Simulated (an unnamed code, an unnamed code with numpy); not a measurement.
## SnO2 (Cassiterite): electron conductivity mass against V/V0, fitted and tested on a withheld row

System: SnO2 (Cassiterite), 2 Sn and 4 O in the cell, space group P4_2/mnm. Cell as run: a = 4.758, b = 4.758, c = 3.200 Å, angles 90.0, 90.0, 90.0°, 6 atoms. From the study “SnO2 (Cassiterite): band edges against volume”.

Method: DFT r2SCAN, scalar-relativistic, plane waves, PAW; PAW set soft_1 (unnamed code). Settings shared by all rows: cutoff 600 eV, 6×6×8 k-mesh. A parabola through the 5 volumes nearest rest with the conduction minimum at Γ gives dE_g/dlnV = -10.86 eV at V/V0 = 1, and the pressures give a bulk modulus of 203 GPa there, so the gap moves by 53 meV/GPa. Semilocal functionals usually give gaps that are too small, and light masses that are too light along with them. Spin–orbit coupling is left out, which can shift and split bands of the heavier elements.

The table, with one value held back:

```csv
V/V0,electron conductivity mass (m_e)
0.88,?
0.91,0.259
0.94,0.244
0.96,0.235
0.98,0.226
1,0.217
1.02,0.208
1.04,0.197
1.06,0.191
```

Q: Fit the rows given and predict the electron conductivity mass at V/V0 = 0.88.

**Law.** The mass of a Γ valley follows the gap, which moves smoothly with u = ln(V/V0), so a parabola in u serves. In symbols, m* = c0 + c1 u + c2 u², with electron conductivity mass in m_e.

**Fit.** Least squares on 8 rows gives c0 = 0.21657, c1 = -0.45227 and c2 = -0.036032.

```csv
V/V0,computed,fit,computed − fit
0.91,0.259,0.2589,0.0001
0.94,0.244,0.2444,-0.0004
0.96,0.235,0.2350,0.0000
0.98,0.226,0.2257,0.0003
1,0.217,0.2166,0.0004
1.02,0.208,0.2076,0.0004
1.04,0.197,0.1988,-0.0018
1.06,0.191,0.1901,0.0009
```

At V0 the mass is 0.217 mₑ and changes by -2.1 % for each per cent of volume.

**Prediction.** At V/V0 = 0.88 the law predicts 0.2738 m_e. The computed value is 0.274 m_e, within one unit of its last digit of the prediction. The row lies beyond the fitted rows, so this is an extrapolation. The miss is of the size of the rounding of the printed values.

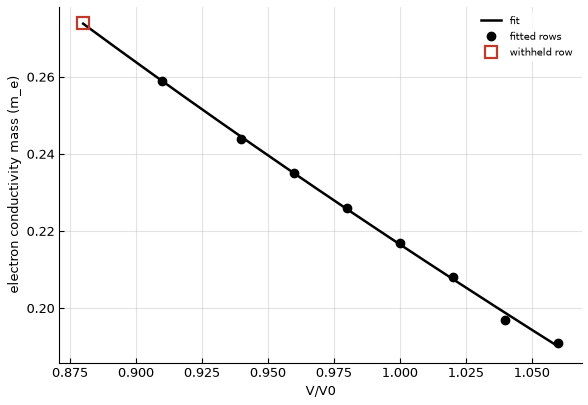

The rows, the fitted law and the withheld row.

Wall times in the study that this comes from, which may hold more runs than are used here (unnamed code, r2SCAN, SnO2, 6 atoms, cutoff 600 eV), all on 4 threads of Intel Xeon at 2.50GHz (Skylake/Cascade Lake), shared host:

| run | k-mesh | dense mesh | runs | wall time |
| --- | --- | --- | --- | --- |
| SCF | 4×4×6 | – | 1 | 9.6 s |
| cell relaxation | 6×6×8 | – | 11 | 30 to 66 s each |
| SCF, dense-mesh levels and bands, from a saved state | 6×6×8 | 8×8×10 | 7 | 19 to 25 s each |
| SCF and states at listed k-points, from a saved state | 6×6×8 | – | 9 | 17 to 23 s each |
| SCF, dense-mesh levels and bands, from a saved state | 6×6×8 | 6×6×10 | 2 | 16 to 20 s each |

Each time is that of one step. Some steps read the files of earlier runs, which need not all be listed here.

[Launcher and loader lines and one remark on files are left out of these logs.]

[Logs are printed without paths, hosts, clocks, repeated set-up lines and the standing remarks that a program may print on its own settings, such as how far it seeks lower states.]

[Hosts, paths, dates, database ids (printed as entryN), source tags and the programs' standing remarks are cut or masked in the printed files.]
